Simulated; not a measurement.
# V₂O₃: crystal structure

V₂O₃, monoclinic, space group C2/c (No. 15); a = 8.437 Å, b = 4.944 Å, c = 5.447 Å and β = 120.0°. This is the relaxed structure, by PBE.

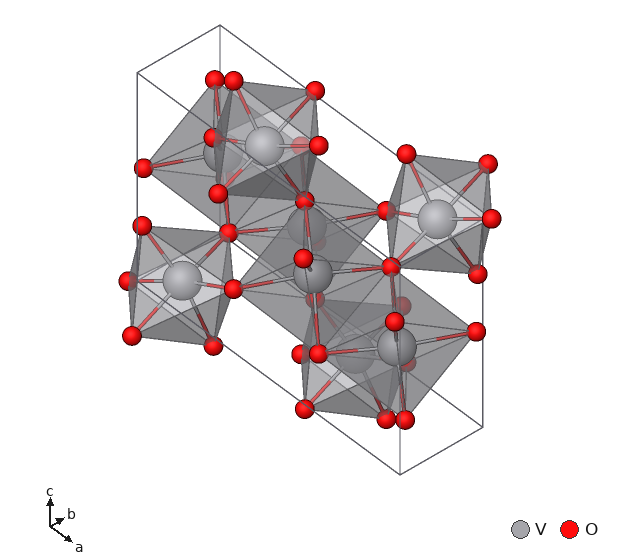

The V atoms sit inside the shaded polyhedra. The frame is the conventional cell. Atoms beyond the cell are drawn where they complete the neighbours of those inside.

Each V has six O neighbours, 1.96–2.05 Å away, at the corners of a distorted octahedron. The VO₆ octahedra share faces, edges and corners with one another. Each O is bound to four V. Taken together, the bonds run through the whole crystal in three dimensions.

The conventional cell holds 4 formula units in 196.8 Å³, which makes a density of 5.06 g/cm³.

The run (cell relaxation, PBE, spin-polarised, V2O3, 10 atoms, k-mesh 6×6×6, cutoff 420 eV) took 7.8 min on 8 threads of Arm Neoverse V2, shared host.
